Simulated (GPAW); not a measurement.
# GaN (F-43m): refractive index against wavelength

The refractive index of GaN (F-43m) below the direct gap (1.76 eV on the mesh) is read from one computed spectrum, n = √(Re ε).

Symmetry: F-43m, No. 216, cubic system. The conventional cell has a = 4.507 Å, b = 4.507 Å, c = 4.507 Å, α = 90.00°, β = 90.00°, γ = 90.00°. Ga on site a has 4 N at 1.95 Å as nearest neighbours. N on site d is surrounded by 4 Ga at 1.95 Å.

Method: GPAW 26.7.0, PBE, RPA, k-mesh 14×14×14, local fields up to 50 eV, Lorentzian half width 0.12 eV.

Launch of the response step: `OMP_NUM_THREADS=1 python df.py`. The run took 33 s, its band step included, on 1 thread of Arm Neoverse V1, on a shared host.

```
wavelength (nm)  photon energy E (eV)       n
           3000                 0.413  2.4033
           2000                 0.620  2.4121
           1550                 0.800  2.4232
           1310                 0.946  2.4353
           1064                 1.165       ?
```

In the single-oscillator model n² − 1 = E₀E_d/(E₀² − E²), so 1/(n² − 1) = E₀/E_d − E²/(E₀E_d) is linear in E².

Working, on the rows shown:

| x = E² (eV²) | y = 1/(n² − 1) |
| --- | --- |
| 0.170801 | 0.209387 |
| 0.384302 | 0.207545 |
| 0.639837 | 0.205259 |
| 0.895757 | 0.202812 |

Means: x̄ = 0.52267, ȳ = 0.20625. Σ(x − x̄)(y − ȳ) = -0.002682, Σ(x − x̄)² = 0.2959. Slope = -0.002682 / 0.2959 = -0.009064; intercept = ȳ − slope · x̄ = 0.21099. Turned back into n, the line misses the rows shown by at most 0.00034.

Problem. What does the fit predict for the withheld row, and how well does it do?

Solution. At x = 1.3578 the line gives y = 0.19868, that is 2.4563. The run gave 2.4599, so the extrapolation is off by 0.0036, 6 % of the range in the table. Beyond its data the fit drifts from the curve.

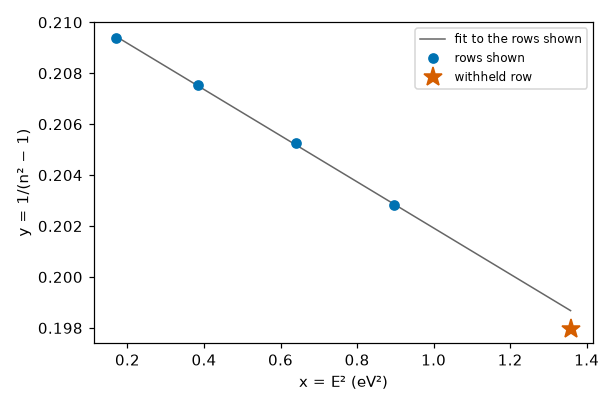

Refitted with all rows, the slope is -0.009615 and the intercept 0.21123. These give E₀ = √(intercept/−slope) = 4.69 eV and E_d = E₀/intercept = 22.2 eV; E₀ is 2.7 times the direct gap. The electronic limit at long wavelengths, without lattice vibrations, is n = √(1 + 1/intercept) = 2.395. Excitons are left out; PBE gaps are as a rule too small. The values come from a sum over the points of one k-mesh and carry its error, which grows as the direct gap shrinks. The local-field cutoff holds few shells of reciprocal vectors for this small cell, so ε∞ can read a few per cent high. Spin-orbit coupling is left out.

[Logs are printed without paths, hosts, clocks, repeated set-up lines and the standing remarks that a program may print on its own settings, such as how far it seeks lower states.]
